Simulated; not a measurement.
# Where the states of SnSe₂ lie

SnSe₂, trigonal, space group P3̄m1 (No. 164), with a = 3.811 Å and c = 6.136 Å. Computed with PBEsol (a plane-wave cutoff of 420 eV and 12 × 12 × 6 k-points); the density of states was taken on 12 × 12 × 8 k-points. Zero is the top of the valence band.

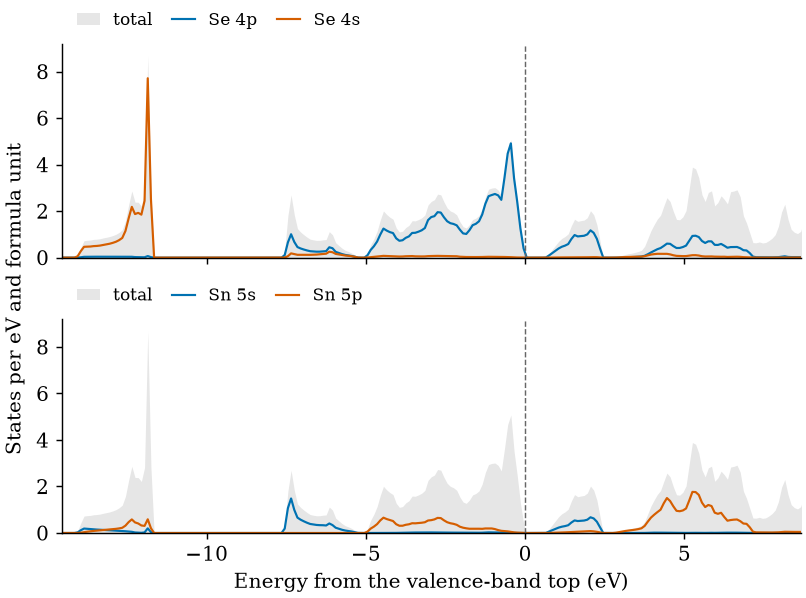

At the top of the valence band, within 1 eV of its edge, the states are almost purely Se 4p (95 %). Above the gap of 0.6 eV, the first 1.5 eV of empty states are a mix of Se 4p (58 %) and Sn 5s (33 %). The tallest filled peak in the plot stands near −11.8 eV and is mainly Se 4s (88 %). The filled states in the plot form three groups, at least 0.5 eV from each other: 10 electrons per formula unit between −4.9 and 0.0 eV (Se 4p leads), 2 electrons per formula unit between −7.5 and −5.4 eV (Sn 5s and Se 4p lead) and 4 electrons per formula unit between −13.9 and −11.7 eV (Se 4s leads).

PBEsol as a rule gives too small a gap. The run has no spin–orbit coupling, which matters for Se and Sn.

Cost of the run (SCF and DOS, PBEsol, SnSe2, 3 atoms, k-mesh 12×12×6, cutoff 420 eV, dense mesh 12×12×8): 21 s of wall time on 4 threads of AMD EPYC (Zen 3), shared host.
